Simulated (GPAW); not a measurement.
# The Y L₃ absorption edge of YSi₂

YSi₂ (space group P6/mmm, No. 191), with a = 3.850 Å and c = 4.140 Å. The absorbing Y atom has 12 Si at 3.04 Å as nearest neighbours. GPAW gave the spectrum, with LDA and dipole transitions into the empty bands. One of the 9 atoms of the repeated cell carries a core hole, and the excited electron sits in the lowest empty state. The lines are broadened by a Gaussian of 1.5 eV full width that widens to 3.5 eV at 25 eV.

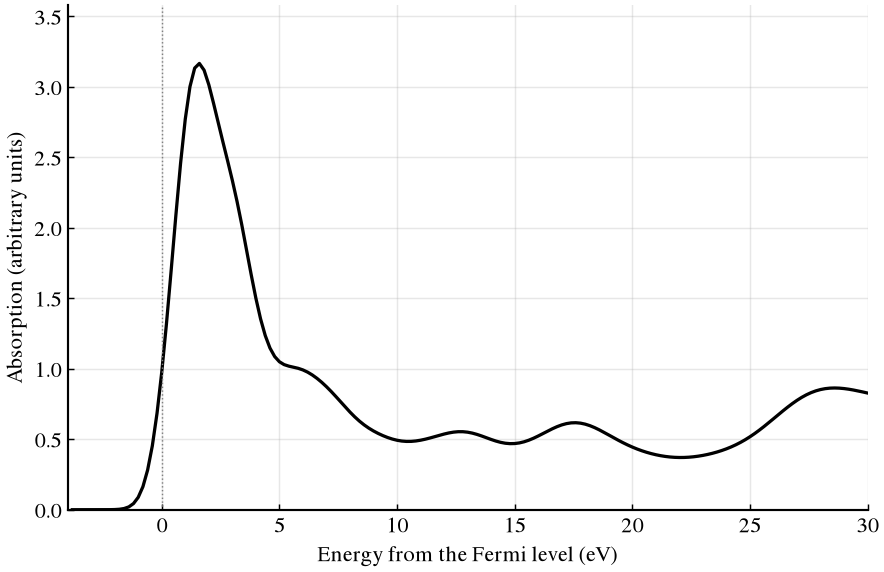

The curve peaks 1.6 eV above the Fermi level; further maxima stand at 12.7 eV, 17.6 eV and 28.6 eV (17 %, 19 % and 27 % of its height). Only the L₃ part is shown: the L₂ edge isn't added. Only 5.7 Å part a hole from its images, so a larger cell could change the shape somewhat.

Unless a measurement is named, the values are calculated.

Measured cost of the runs behind these results (GPAW, LDA, YSi2, cutoff 430 eV), all on 4 MPI ranks of Intel Xeon Platinum 8488C (Sapphire Rapids), shared host:

| run | atoms | k-mesh | spectrum's k-mesh | empty bands | core hole | wall time |
| --- | --- | --- | --- | --- | --- | --- |
| SCF | 3 | 7×7×6 | – | – | – | 7.3 s |
| core-level spectrum | 9 | 5×5×5 | 5×5×5 | 113 | XCH | 80 s |
